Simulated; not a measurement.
# How the lattice of HfN takes up heat

HfN (space group Fm3̄m, No. 225), a = 4.502 Å. The phonons behind the curve were computed with PBEsol by linear response on a 4 × 4 × 4 mesh of wavevectors (a plane-wave cutoff of 420 eV and 16 × 16 × 16 k-points), at the computed lattice constants.

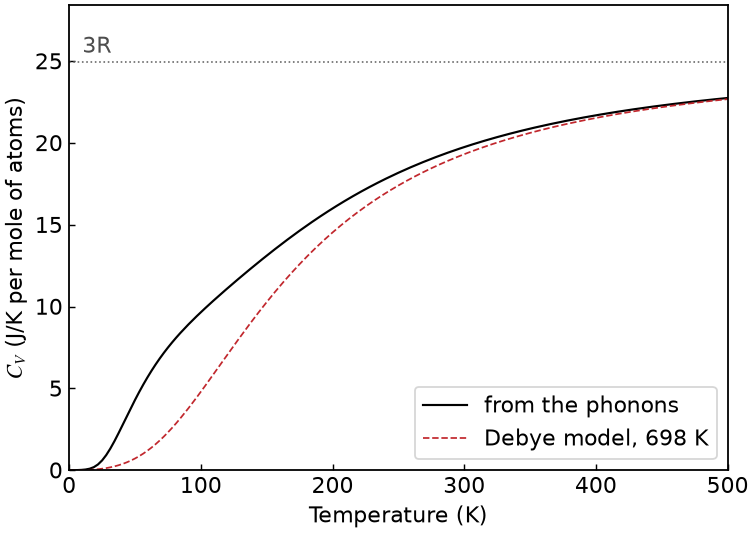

At 300 K the heat capacity is 19.7 J/K per mole of atoms, 79 % of the classical 3R = 24.9. It passes half of the classical value at 140 K. The highest phonon frequency is 545 cm⁻¹, which corresponds to 785 K: far below that temperature the stiffest modes are hardly excited. The dashed line is a Debye model with 698 K, taken from the second moment of the spectrum. It departs most near 81 K, where it is 5.2 J/K lower than the sum over the computed modes. All of this is harmonic, at constant volume.

Run time: 4.6 min on 8 threads of Arm Neoverse V1, shared host (DFPT phonons, PBEsol, HfN, 2 atoms, k-mesh 16×16×16, cutoff 420 eV, q-mesh 4×4×4).
